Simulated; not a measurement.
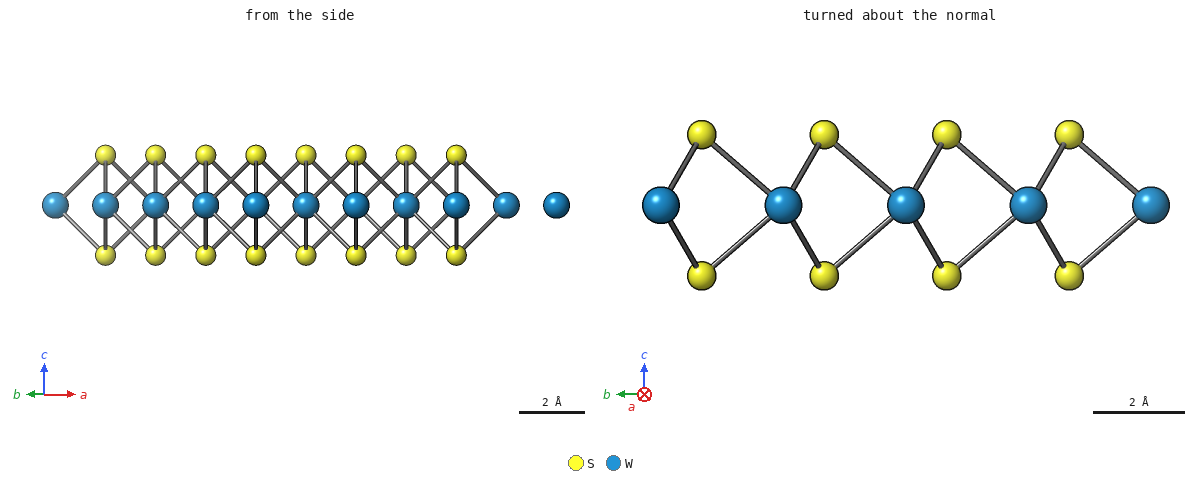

A ball-and-stick picture of a periodic sheet, seen from the side and turned about the normal. The surface normal points up in side views; the vacuum is left out. 3×4 cells are drawn in the plane, with atoms at the edges repeated.

The cell holds 1 W, 2 S.

With which atoms do the two faces end?

Answer. The top face ends in S, the bottom face in S. The two faces are alike.

Give the thickness from the bottom atom to the top atom.

Answer. About 3.1 Å from the lowest to the highest atom.

Give the sequence of planes from the top.

Answer. Three planes: S / W / S.

What is bonded to what?

Answer. S is linked to three W in a trigonal pyramidal arrangement at about 2.4 Å. Around each W lie six S in a trigonal prismatic arrangement at about 2.4 Å. Not all metal-metal contacts are counted. The bonds build WS2 layers parallel to the surface.

Starting structure: a structure listed in the Materials Project, with elements exchanged, so it need not be a known form of the compound. This is the structure after a relaxation with DFT LDA, scalar-relativistic, plane waves, PAW.

Run time: the LDA cell relaxation behind this (3 atoms in its input) needed 52 s on one thread of Intel Xeon at 2.5 GHz (Skylake/Cascade Lake), with a peak memory of 0.4 GiB. Launch command: `dft run input.yaml --threads 1 --pin off --max-ram 2560MiB --backend cpu --events-out ev --progress --plain --runs-dir out`. The host was shared with other jobs. The program was a development build.
